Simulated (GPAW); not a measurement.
# The Nb L₃ edge of NbRu beside the emission into the same level

NbRu (space group C2/m, No. 12), with a = 4.658 Å, b = 3.274 Å, c = 4.237 Å and β = 90.2°. Nearest to the absorbing atom are eight Ru at 2.68 to 3.14 Å and six Nb at 2.85 to 3.27 Å. The Nb L₃ edge was computed with LDA in GPAW, from dipole transitions into the empty bands. The core level stays filled, so the final states are those of the ground state. The lines are broadened by a Gaussian of 1.66 eV full width that widens to 3.5 eV at 25 eV.

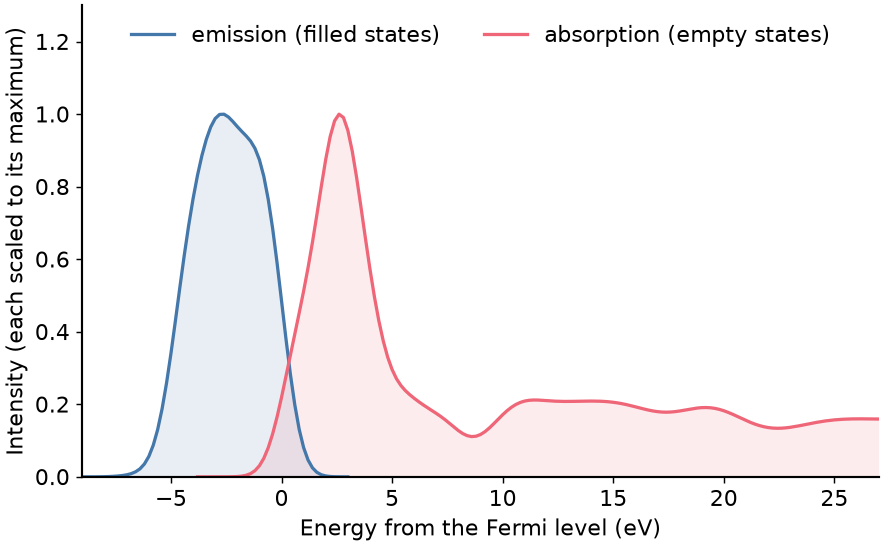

The emission is strongest 2.7 eV below the Fermi level, the absorption 2.6 eV above it. There is no gap on the mesh used, so the filled and empty parts meet. Both parts show the d and s character at the Nb atom: emission that of the filled bands, absorption that of the empty ones. Such bands belong to the neighbours as well. The L₂ edge, which follows at higher energy, isn't included. The missing core hole would change the absorption, in the first few eV most of all. The run says nothing on whether this crystal structure is the stable one.

Run times and hardware (GPAW, LDA, NbRu, 2 atoms, cutoff 430 eV), all on 2 MPI ranks of Arm Neoverse N1, shared host:

| run | k-mesh | spectrum's k-mesh | empty bands | wall time |
| --- | --- | --- | --- | --- |
| SCF | 9×9×6 | – | – | 32 s |
| core-level spectrum | 13×13×8 | 10×10×6 | 33 | 3.2 min |
